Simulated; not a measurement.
# The two refractive indices of WSe₂

WSe₂ in the hexagonal space group P6₃/mmc, with a = 3.290 Å and c = 12.970 Å. The program computed the response with r²SCAN, from independent transitions between the bands, on a mesh of 9 × 9 × 2 k-points with the bands interpolated in between.

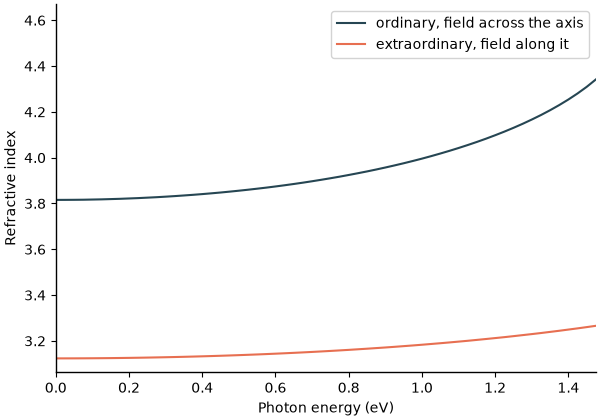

| photon energy (eV) | ordinary | extraordinary | difference |
| --- | --- | --- | --- |
| 0 | 3.816 | 3.124 | −0.692 |
| 1 | 3.996 | 3.183 | −0.813 |

In this calculation the crystal is optically negative below the gap: light polarised along the optic axis sees the lower index, and the difference far below the gap is −0.692. At 1.4 eV, just below the smallest vertical gap of 1.65 eV, it is −1.004. Local fields are left out. They act differently on the two directions and can change the difference.

The smallest gap of all, 1.10 eV, is indirect; the weak absorption that sets in there needs phonons and is missing here. r²SCAN as a rule gives too small a gap, while the missing spin–orbit coupling, sizeable for W, as a rule widens it.

The run (SCF, optical response and bands, r2SCAN, WSe2, 6 atoms, k-mesh 8×8×2, cutoff 500 eV, dense mesh 9×9×2) took 3.4 min on 4 threads of Intel Xeon at 2.50GHz (Skylake/Cascade Lake), shared host.
